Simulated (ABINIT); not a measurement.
# Te: electron bands

Tellurium (Te), trigonal, space group P3₁21 (No. 152), with a = 4.454 Å and c = 5.924 Å. The plot shows bands calculated in ABINIT with the PBE functional (a plane-wave cutoff of 925 eV). Dots are the computed points. Zero is the top of the valence band.

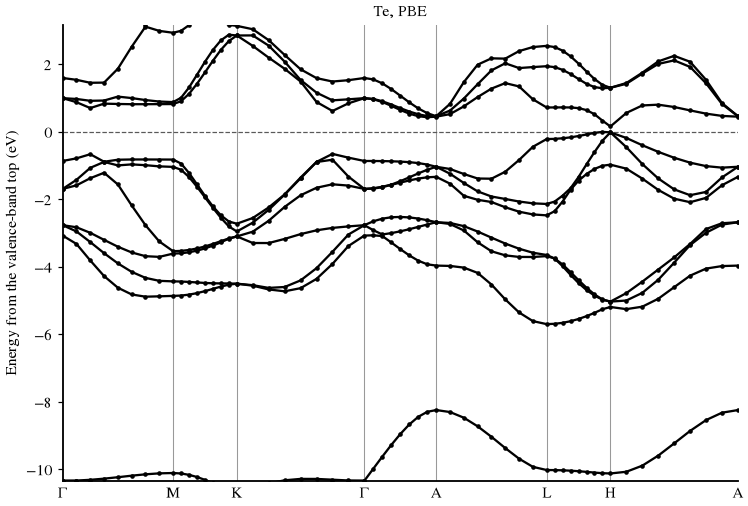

On the lines shown, the highest filled state is between H and L (about 12 % of the way from H), the lowest empty one at H. The gap between them is 0.16 eV and indirect; the smallest vertical gap is 0.17 eV, at H. The top valence bands (6 of them) reach down to −5.7 eV. Spin–orbit coupling is left out; with Te in the crystal it would split and shift some of these bands, gaps included.

| point | highest filled (eV) | lowest empty (eV) | difference (eV) |
| --- | --- | --- | --- |
| Γ | −0.86 | 1.00 | 1.86 |
| M | −0.82 | 0.82 | 1.64 |
| K | −2.72 | 2.86 | 5.58 |
| A | −1.03 | 0.45 | 1.48 |
| L | −0.21 | 0.72 | 0.94 |
| H | −0.01 | 0.16 | 0.17 |

Measured cost of this study's runs, whether or not they are used above (ABINIT, PBE, Te, 3 atoms, cutoff 34 Ha), all on 4 MPI ranks of Arm Neoverse V1, shared host:

| run | k-mesh | wall time |
| --- | --- | --- |
| SCF | 6×6×4 | 41 s |
| bands | – | 54 s |

Each time is that of one step. Some steps read the files of earlier runs, which need not all be listed here.
